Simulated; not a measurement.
# TaRu: a two-dimensional strain map, part 2 of 2

This session takes TaRu and sets out to strain the cell in the xy plane and along z independently.

DFT PBEsol, scalar-relativistic, plane waves, PAW. The steps go on from the part before.

## 16. Point p = -0.040, q = 0.080

Contents of input.yaml:

```yaml
crystal:
  lattice:
    - [3.05952, 0.0, 0.0]
    - [0.0, 3.05952, 0.0]
    - [0.0, 0.0, 3.44196]
  atoms:
    - { symbol: Ta, position: [0.5, 0.5, 0.5] }
    - { symbol: Ru, position: [0.0, 0.0, 0.0] }
basis:
  ecutwfc: 420
kpoints:
  mp_grid: { grid: [16, 16, 16] }
hamiltonian:
  xc: pbesol
scf:
  occupations: { method: gaussian, width: 0.15 }
output:
  forces: true
  stress: true
  eigenvalues: true
  write_density: true
  write_potential: true
  elf: true
  volumetric_format: npy
```

Started as:

```
> dft run input.yaml --threads 1 --pin off --max-ram 2560MiB --backend cpu --events-out ev --progress --plain --runs-dir out
```

Log (excerpt; [...] marks lines left out):

```text
[...]
SCF converged after 6 iterations
Free energy (F): -15623.558170 eV
[...]
E sigma→0 (E₀):  -15623.546529 eV
Entropy (-TS):   -0.023282 eV (-11.641 meV/atom)
Fermi energy:    20.754927 eV
[...]
--- Forces (eV/Å), atoms counted from 1 ---
  atom   1  Ta     0.00000000    -0.00000000     0.00000000
  atom   2  Ru    -0.00000000    -0.00000000     0.00000000
[...]
--- Stress (GPa, compression-positive) ---
       -9.659133       0.000000       0.000000
        0.000000      -9.659133       0.000000
        0.000000       0.000000     -10.232731
  P = ⅓ Tr σ = -9.8503 GPa (-98.503 kbar)
--- Band table (eV; the first three rows and the last of 405) ---
  k-point 0: bands = ["-52.0361", "-47.5956", "-22.0571", "-22.0058", "-22.0058", "-14.0187", "-13.8750", "-13.8750", "12.2100", "15.0811", "15.3264", "18.4907", "18.4907", "19.4174", "21.1313", "22.5725", "25.0267", "25.1423", "25.1423"]
[...]
```

Wall time 5 s (1 thread of AMD EPYC 9R45 (Zen 5), shared host); peak memory 0.49 GiB.

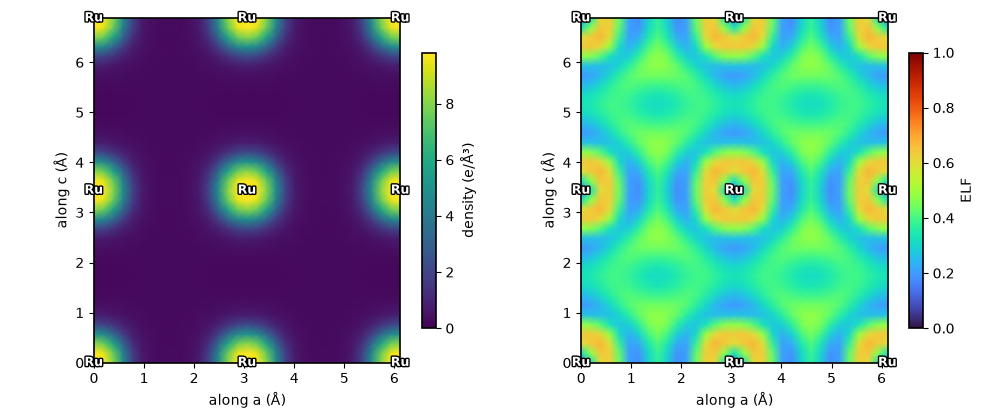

Density (left) and ELF (right) in a lattice plane of the grid's cell (edges 3.06 and 3.44 Å, at 0.000 of the third edge), which holds Ru. Only atoms in the plane are labelled. Both are smooth fields of the valence electrons: close to the nuclei they are not physical.

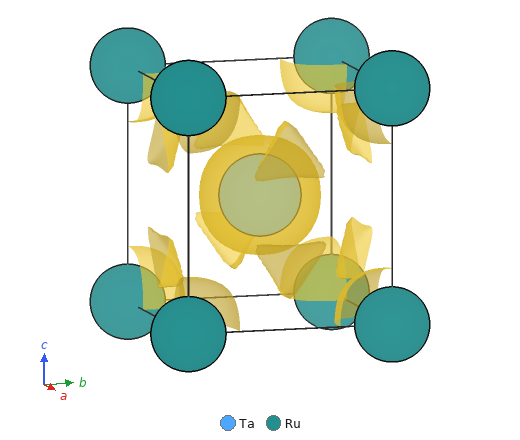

Surface of ELF = 0.42, drawn in one cell.

The highest ELF values outside the cores: 0.48 between the atoms, 1.7 Å from Ta.

## 17. At p = 0.000, q = -0.040

Changes to input.yaml since step 16:

```diff
@@ -2,5 +2,5 @@
   lattice:
-    - [3.05952, 0.0, 0.0]
-    - [0.0, 3.05952, 0.0]
-    - [0.0, 0.0, 3.44196]
+    - [3.187, 0.0, 0.0]
+    - [0.0, 3.187, 0.0]
+    - [0.0, 0.0, 3.05952]
   atoms:
@@ -20,5 +20 @@
   eigenvalues: true
-  write_density: true
-  write_potential: true
-  elf: true
-  volumetric_format: npy
```

Started as:

```
> dft run input.yaml --threads 1 --pin off --max-ram 2560MiB --backend cpu --events-out ev --progress --plain --runs-dir out
```

Log (excerpt; [...] marks lines left out):

```text
[...]
SCF converged after 6 iterations
Free energy (F): -15623.546172 eV
[...]
E sigma→0 (E₀):  -15623.530974 eV
Entropy (-TS):   -0.030396 eV (-15.198 meV/atom)
Fermi energy:    21.911859 eV
[...]
--- Forces (eV/Å), atoms counted from 1 ---
  atom   1  Ta    -0.00000000    -0.00000000    -0.00000000
  atom   2  Ru     0.00000000     0.00000000     0.00000000
[...]
--- Stress (GPa, compression-positive) ---
       -0.251823      -0.000000       0.000000
       -0.000000      -0.251823      -0.000000
        0.000000      -0.000000      -2.356963
  P = ⅓ Tr σ = -0.9535 GPa (-9.535 kbar)
--- Band table (eV; the first three rows and the last of 405) ---
  k-point 0: bands = ["-51.1963", "-46.5731", "-21.2117", "-21.2117", "-21.1790", "-12.9479", "-12.9479", "-12.8793", "12.9242", "15.7555", "15.8412", "19.2381", "19.6365", "19.6365", "22.6505", "23.2661", "26.1701", "26.1701", "26.2209"]
[...]
```

It took 4.8 s on 1 thread of AMD EPYC 9R45 (Zen 5), shared host; peak memory 0.51 GiB.

## 18. Point p = 0.000, q = 0.040

Changes to input.yaml since step 17:

```diff
@@ -4,3 +4,3 @@
     - [0.0, 3.187, 0.0]
-    - [0.0, 0.0, 3.05952]
+    - [0.0, 0.0, 3.31448]
   atoms:
```

Started as:

```
> dft run input.yaml --threads 1 --pin off --max-ram 2560MiB --backend cpu --events-out ev --progress --plain --runs-dir out
```

Log (excerpt; [...] marks lines left out):

```text
[...]
SCF converged after 6 iterations
Free energy (F): -15623.380114 eV
[...]
E sigma→0 (E₀):  -15623.363979 eV
Entropy (-TS):   -0.032270 eV (-16.135 meV/atom)
Fermi energy:    19.945594 eV
[...]
--- Forces (eV/Å), atoms counted from 1 ---
  atom   1  Ta     0.00000000    -0.00000000    -0.00000000
  atom   2  Ru    -0.00000000     0.00000000     0.00000000
[...]
--- Stress (GPa, compression-positive) ---
      -20.982716      -0.000000       0.000000
       -0.000000     -20.982716      -0.000000
        0.000000      -0.000000     -15.180492
  P = ⅓ Tr σ = -19.0486 GPa (-190.486 kbar)
--- Band table (eV; the first three rows and the last of 405) ---
  k-point 0: bands = ["-53.0341", "-48.7268", "-23.0281", "-23.0281", "-23.0141", "-15.0857", "-15.0449", "-15.0449", "11.3921", "14.4464", "14.5033", "17.6731", "17.6731", "17.9757", "20.6484", "21.1581", "23.7389", "23.7858", "23.7858"]
[...]
```

It took 4 s on 1 thread of AMD EPYC 9R45 (Zen 5), shared host; peak memory 0.51 GiB.

## 19. Point p = 0.040, q = -0.080

Changes to input.yaml since step 18:

```diff
@@ -2,5 +2,5 @@
   lattice:
-    - [3.187, 0.0, 0.0]
-    - [0.0, 3.187, 0.0]
-    - [0.0, 0.0, 3.31448]
+    - [3.31448, 0.0, 0.0]
+    - [0.0, 3.31448, 0.0]
+    - [0.0, 0.0, 2.93204]
   atoms:
```

Started as:

```
> dft run input.yaml --threads 1 --pin off --max-ram 2560MiB --backend cpu --events-out ev --progress --plain --runs-dir out
```

Log (excerpt; [...] marks lines left out):

```text
Warning: RAYON_NUM_THREADS=1 ignored (pool sized by the plan → 1); use --threads N
[...]
[... 4 set-up lines as earlier in the session ...]
[...]
Crystal: 2 atoms, lattice volume = 32.211 Å³
[...]
--- Stress (GPa, compression-positive) ---
      -13.405816       0.000000       0.000000
        0.000000     -13.405816       0.000000
        0.000000       0.000000      -0.765310
  P = ⅓ Tr σ = -9.1923 GPa (-91.923 kbar)
--- Band table (eV; the first three rows and the last of 405) ---
  k-point 0: bands = ["-51.9945", "-47.5585", "-22.0493", "-22.0493", "-21.8491", "-13.9694", "-13.9694", "-13.7150", "12.2188", "15.0699", "15.3516", "17.9936", "19.2457", "19.2457", "21.0105", "22.7550", "25.1299", "25.1299", "25.1958"]
[...]
```

It took 4.1 s on 1 thread of AMD EPYC 9R45 (Zen 5), shared host; peak memory 0.51 GiB.

## 20. p = 0.040, q = 0.000

Changes to input.yaml since step 19:

```diff
@@ -4,3 +4,3 @@
     - [0.0, 3.31448, 0.0]
-    - [0.0, 0.0, 2.93204]
+    - [0.0, 0.0, 3.187]
   atoms:
```

Started as:

```
> dft run input.yaml --threads 1 --pin off --max-ram 2560MiB --backend cpu --events-out ev --progress --plain --runs-dir out
```

Log (excerpt; [...] marks lines left out):

```text
[...]
SCF converged after 6 iterations
Free energy (F): -15623.185594 eV
[...]
E sigma→0 (E₀):  -15623.167727 eV
Entropy (-TS):   -0.035735 eV (-17.867 meV/atom)
Fermi energy:    19.020992 eV
[...]
--- Forces (eV/Å), atoms counted from 1 ---
  atom   1  Ta     0.00000000    -0.00000000     0.00000000
  atom   2  Ru    -0.00000000    -0.00000000     0.00000000
[...]
--- Stress (GPa, compression-positive) ---
      -24.751804       0.000000       0.000000
        0.000000     -24.751804       0.000000
        0.000000       0.000000     -27.217725
  P = ⅓ Tr σ = -25.5738 GPa (-255.738 kbar)
--- Band table (eV; the first three rows and the last of 405) ---
  k-point 0: bands = ["-53.8757", "-49.7372", "-23.8630", "-23.8630", "-23.8523", "-16.0736", "-16.0736", "-16.0281", "10.6946", "13.8274", "13.8868", "16.7610", "17.0812", "17.0812", "19.6991", "20.1986", "22.6365", "22.6365", "22.6751"]
[...]
```

Run time: 4.2 s. Hardware: 1 thread of AMD EPYC 9R45 (Zen 5), shared host; peak memory 0.52 GiB.

## 21. Point p = 0.040, q = 0.080

Changes to input.yaml since step 20:

```diff
@@ -4,3 +4,3 @@
     - [0.0, 3.31448, 0.0]
-    - [0.0, 0.0, 3.187]
+    - [0.0, 0.0, 3.44196]
   atoms:
```

Started as:

```
> dft run input.yaml --threads 1 --pin off --max-ram 2560MiB --backend cpu --events-out ev --progress --plain --runs-dir out
```

Log (excerpt; [...] marks lines left out):

```text
Warning: RAYON_NUM_THREADS=1 ignored (pool sized by the plan → 1); use --threads N
[...]
[... 4 set-up lines as earlier in the session ...]
[...]
Crystal: 2 atoms, lattice volume = 37.813 Å³
[...]
--- Stress (GPa, compression-positive) ---
      -36.614171       0.000000       0.000000
        0.000000     -36.614171       0.000000
        0.000000       0.000000     -32.207140
  P = ⅓ Tr σ = -35.1452 GPa (-351.452 kbar)
--- Band table (eV; the first three rows and the last of 405) ---
  k-point 0: bands = ["-55.4669", "-51.6218", "-25.4472", "-25.4472", "-25.4265", "-17.9411", "-17.9144", "-17.9144", "9.4185", "12.6697", "12.7108", "15.3884", "15.3884", "15.6335", "17.9552", "18.3688", "20.5389", "20.5748", "20.5748"]
[...]
```

It took 5.7 s on 1 thread of AMD EPYC 9R45 (Zen 5), shared host; peak memory 0.54 GiB.

## 22. Point p = 0.080, q = -0.040

Changes to input.yaml since step 21:

```diff
@@ -2,5 +2,5 @@
   lattice:
-    - [3.31448, 0.0, 0.0]
-    - [0.0, 3.31448, 0.0]
-    - [0.0, 0.0, 3.44196]
+    - [3.44196, 0.0, 0.0]
+    - [0.0, 3.44196, 0.0]
+    - [0.0, 0.0, 3.05952]
   atoms:
```

Started as:

```
> dft run input.yaml --threads 1 --pin off --max-ram 2560MiB --backend cpu --events-out ev --progress --plain --runs-dir out
```

Log (excerpt; [...] marks lines left out):

```text
[...]
SCF converged after 6 iterations
Free energy (F): -15622.941878 eV
[...]
E sigma→0 (E₀):  -15622.925836 eV
Entropy (-TS):   -0.032085 eV (-16.042 meV/atom)
Fermi energy:    18.023278 eV
[...]
--- Forces (eV/Å), atoms counted from 1 ---
  atom   1  Ta     0.00000000    -0.00000000    -0.00000000
  atom   2  Ru    -0.00000000     0.00000000     0.00000000
[...]
--- Stress (GPa, compression-positive) ---
      -32.584030       0.000000       0.000000
        0.000000     -32.584030      -0.000000
        0.000000      -0.000000     -24.465799
  P = ⅓ Tr σ = -29.8780 GPa (-298.780 kbar)
--- Band table (eV; the first three rows and the last of 405) ---
  k-point 0: bands = ["-54.5778", "-50.6002", "-24.5961", "-24.5961", "-24.4587", "-16.9645", "-16.9645", "-16.7780", "10.1031", "13.2258", "13.4346", "15.6943", "16.7123", "16.7123", "18.3090", "19.7166", "21.7307", "21.7307", "21.7718"]
[...]
```

It took 4 s on 1 thread of AMD EPYC 9R45 (Zen 5), shared host; peak memory 0.52 GiB.

## 23. p = 0.080, q = 0.040

Changes to input.yaml since step 22:

```diff
@@ -4,3 +4,3 @@
     - [0.0, 3.44196, 0.0]
-    - [0.0, 0.0, 3.05952]
+    - [0.0, 0.0, 3.31448]
   atoms:
```

Started as:

```
> dft run input.yaml --threads 1 --pin off --max-ram 2560MiB --backend cpu --events-out ev --progress --plain --runs-dir out
```

Log (excerpt; [...] marks lines left out):

```text
Warning: RAYON_NUM_THREADS=1 ignored (pool sized by the plan → 1); use --threads N
[...]
[... 4 set-up lines as earlier in the session ...]
[...]
Crystal: 2 atoms, lattice volume = 39.267 Å³
[...]
--- Stress (GPa, compression-positive) ---
      -37.578292      -0.000000       0.000000
       -0.000000     -37.578292      -0.000000
        0.000000      -0.000000     -39.864883
  P = ⅓ Tr σ = -38.3405 GPa (-383.405 kbar)
--- Band table (eV; the first three rows and the last of 405) ---
  k-point 0: bands = ["-56.1969", "-52.5045", "-26.1684", "-26.1661", "-26.1661", "-18.8074", "-18.8074", "-18.7760", "8.8343", "12.1242", "12.1646", "14.6004", "14.8594", "14.8594", "17.1275", "17.5342", "19.5839", "19.5839", "19.6132"]
[...]
```

Wall time 4.3 s (1 thread of AMD EPYC 9R45 (Zen 5), shared host); peak memory 0.54 GiB.

## 24. At p = -0.040, q = -0.040

Changes to input.yaml since step 23:

```diff
@@ -2,5 +2,5 @@
   lattice:
-    - [3.44196, 0.0, 0.0]
-    - [0.0, 3.44196, 0.0]
-    - [0.0, 0.0, 3.31448]
+    - [3.05952, 0.0, 0.0]
+    - [0.0, 3.05952, 0.0]
+    - [0.0, 0.0, 3.05952]
   atoms:
```

Started as:

```
> dft run input.yaml --threads 1 --pin off --max-ram 2560MiB --backend cpu --events-out ev --progress --plain --runs-dir out
```

Log (excerpt; [...] marks lines left out):

```text
[...]
SCF converged after 6 iterations
Free energy (F): -15623.365580 eV
[...]
E sigma→0 (E₀):  -15623.350385 eV
Entropy (-TS):   -0.030389 eV (-15.195 meV/atom)
Fermi energy:    24.133880 eV
[...]
--- Forces (eV/Å), atoms counted from 1 ---
  atom   1  Ta     0.00000000    -0.00000000     0.00000000
  atom   2  Ru    -0.00000000     0.00000000    -0.00000000
[...]
--- Stress (GPa, compression-positive) ---
       24.953609       0.000000       0.000000
        0.000000      24.953609       0.000000
        0.000000       0.000000      24.953609
  P = ⅓ Tr σ = 24.9536 GPa (249.536 kbar)
--- Band table (eV; the first three rows and the last of 165) ---
  k-point 0: bands = ["-49.2065", "-44.2283", "-19.2302", "-19.2302", "-19.2302", "-10.6013", "-10.6013", "-10.6013", "14.6525", "17.2238", "17.2238", "21.3683", "21.3683", "21.3683", "25.2202", "25.2202", "28.8297", "28.8297", "28.8297"]
[...]
```

Run time: 1.7 s. Hardware: 1 thread of AMD EPYC 9R45 (Zen 5), shared host; peak memory 0.39 GiB.

## 25. Point p = -0.040, q = 0.040

Changes to input.yaml since step 24:

```diff
@@ -4,3 +4,3 @@
     - [0.0, 3.05952, 0.0]
-    - [0.0, 0.0, 3.05952]
+    - [0.0, 0.0, 3.31448]
   atoms:
```

Started as:

```
> dft run input.yaml --threads 1 --pin off --max-ram 2560MiB --backend cpu --events-out ev --progress --plain --runs-dir out
```

Log (excerpt; [...] marks lines left out):

```text
[...]
SCF converged after 6 iterations
Free energy (F): -15623.587164 eV
[...]
E sigma→0 (E₀):  -15623.575849 eV
Entropy (-TS):   -0.022631 eV (-11.316 meV/atom)
Fermi energy:    21.842074 eV
[...]
--- Forces (eV/Å), atoms counted from 1 ---
  atom   1  Ta     0.00000000    -0.00000000    -0.00000000
  atom   2  Ru    -0.00000000     0.00000000     0.00000000
[...]
--- Stress (GPa, compression-positive) ---
       -2.245465      -0.000000       0.000000
       -0.000000      -2.245465      -0.000000
        0.000000      -0.000000       2.659439
  P = ⅓ Tr σ = -0.6105 GPa (-6.105 kbar)
--- Band table (eV; the first three rows and the last of 405) ---
  k-point 0: bands = ["-51.1675", "-46.5418", "-21.1794", "-21.1606", "-21.1606", "-12.9615", "-12.8499", "-12.8499", "12.9556", "15.7467", "15.9087", "19.3443", "19.3443", "20.0267", "22.3821", "23.4852", "26.1834", "26.2823", "26.2823"]
[...]
```

It took 5.1 s on 1 thread of AMD EPYC 9R45 (Zen 5), shared host; peak memory 0.51 GiB.

## 26. At p = 0.040, q = -0.040

Changes to input.yaml since step 25:

```diff
@@ -2,5 +2,5 @@
   lattice:
-    - [3.05952, 0.0, 0.0]
-    - [0.0, 3.05952, 0.0]
-    - [0.0, 0.0, 3.31448]
+    - [3.31448, 0.0, 0.0]
+    - [0.0, 3.31448, 0.0]
+    - [0.0, 0.0, 3.05952]
   atoms:
```

Started as:

```
> dft run input.yaml --threads 1 --pin off --max-ram 2560MiB --backend cpu --events-out ev --progress --plain --runs-dir out
```

Log (excerpt; [...] marks lines left out):

```text
Warning: RAYON_NUM_THREADS=1 ignored (pool sized by the plan → 1); use --threads N
[...]
[... 4 set-up lines as earlier in the session ...]
[...]
Crystal: 2 atoms, lattice volume = 33.611 Å³
[...]
--- Stress (GPa, compression-positive) ---
      -19.591271      -0.000000       0.000000
       -0.000000     -19.591271      -0.000000
        0.000000      -0.000000     -16.254764
  P = ⅓ Tr σ = -18.4791 GPa (-184.791 kbar)
--- Band table (eV; the first three rows and the last of 405) ---
  k-point 0: bands = ["-52.9791", "-48.6932", "-22.9948", "-22.9948", "-22.9085", "-15.0625", "-15.0625", "-14.9338", "11.4206", "14.4267", "14.5865", "17.3567", "18.0955", "18.0955", "20.3566", "21.4305", "23.8160", "23.8160", "23.8791"]
[...]
```

Run time: 4.1 s. Hardware: 1 thread of AMD EPYC 9R45 (Zen 5), shared host; peak memory 0.52 GiB.

## 27. At p = 0.040, q = 0.040

Changes to input.yaml since step 26:

```diff
@@ -4,3 +4,3 @@
     - [0.0, 3.31448, 0.0]
-    - [0.0, 0.0, 3.05952]
+    - [0.0, 0.0, 3.31448]
   atoms:
```

Started as:

```
> dft run input.yaml --threads 1 --pin off --max-ram 2560MiB --backend cpu --events-out ev --progress --plain --runs-dir out
```

Log (excerpt; [...] marks lines left out):

```text
[...]
SCF converged after 6 iterations
Free energy (F): -15622.925888 eV
[...]
E sigma→0 (E₀):  -15622.903934 eV
Entropy (-TS):   -0.043909 eV (-21.954 meV/atom)
Fermi energy:    18.170286 eV
[...]
--- Forces (eV/Å), atoms counted from 1 ---
  atom   1  Ta     0.00000000     0.00000000     0.00000000
  atom   2  Ru    -0.00000000     0.00000000     0.00000000
[...]
--- Stress (GPa, compression-positive) ---
      -30.902819       0.000000       0.000000
       -0.000000     -30.902819       0.000000
        0.000000       0.000000     -30.902819
  P = ⅓ Tr σ = -30.9028 GPa (-309.028 kbar)
--- Band table (eV; the first three rows and the last of 165) ---
  k-point 0: bands = ["-54.6943", "-50.7104", "-24.6740", "-24.6740", "-24.6740", "-17.0228", "-17.0228", "-17.0228", "10.0298", "13.2559", "13.2559", "16.1889", "16.1889", "16.1889", "19.0415", "19.0415", "21.5639", "21.5639", "21.5639"]
[...]
```

It took 1.9 s on 1 thread of AMD EPYC 9R45 (Zen 5), shared host; peak memory 0.41 GiB.

## 28. The scan collected

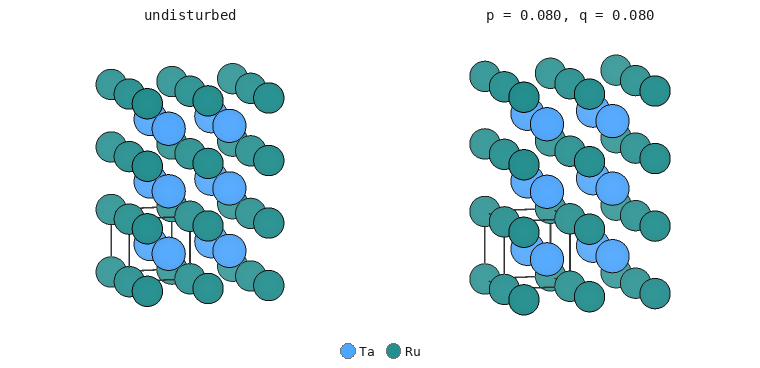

The undisturbed cell and the costliest point of the scan, at one scale, with neighbouring cells.

Energy above the undisturbed cell in meV/atom; points alike by symmetry are filled in, and a dash was not computed:

```
 p \ q  -0.080  -0.040  0.000  0.040  0.080
-0.080   621.6   358.0  163.6   42.4  -14.9
-0.040   178.0    59.1  -17.2  -51.7  -37.2
 0.000    -6.6   -31.2    0.0   51.9  127.1
 0.040    13.3    52.2  149.1  279.0  416.2
 0.080   184.7   271.0  409.7  585.1  776.8
```

Pressure in GPa:

| p \ q | -0.080 | -0.040 | 0.000 | 0.040 | 0.080 |
| --- | --- | --- | --- | --- | --- |
| -0.080 | 86.0 | 62.6 | 43.3 | 27.3 | 14.0 |
| -0.040 | 42.3 | 25.0 | 10.9 | -0.6 | -9.9 |
| 0.000 | 11.7 | -1.0 | -11.0 | -19.0 | -25.5 |
| 0.040 | -9.2 | -18.5 | -25.6 | -30.9 | -35.1 |
| 0.080 | -23.1 | -29.9 | -34.8 | -38.3 | -40.7 |

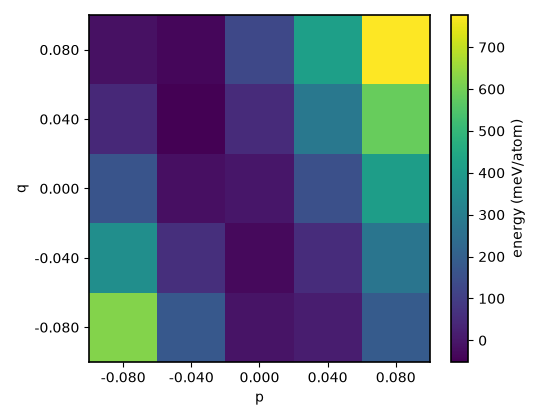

The energy map; blank cells were not computed.

## 29. Results

This closing draws on all 2 parts.

| quantity | value |
| --- | --- |
| highest point | 776.8 meV/atom at (p, q) = (0.080, 0.080) |
| lowest point away from the origin | -51.7 meV/atom at (-0.040, 0.040) |

**Reading.** Of the points run, the lowest is (-0.040, 0.040), 51.7 meV/atom below the undisturbed cell, which was taken as given and not relaxed at this level. At |p| = |q| = 0.080, points where p and q have the same sign cost 699.2 meV/atom on average, those of opposite sign 84.9: stretching in the plane is cheaper with a contraction along z. Spin-orbit coupling is left out for Ta.
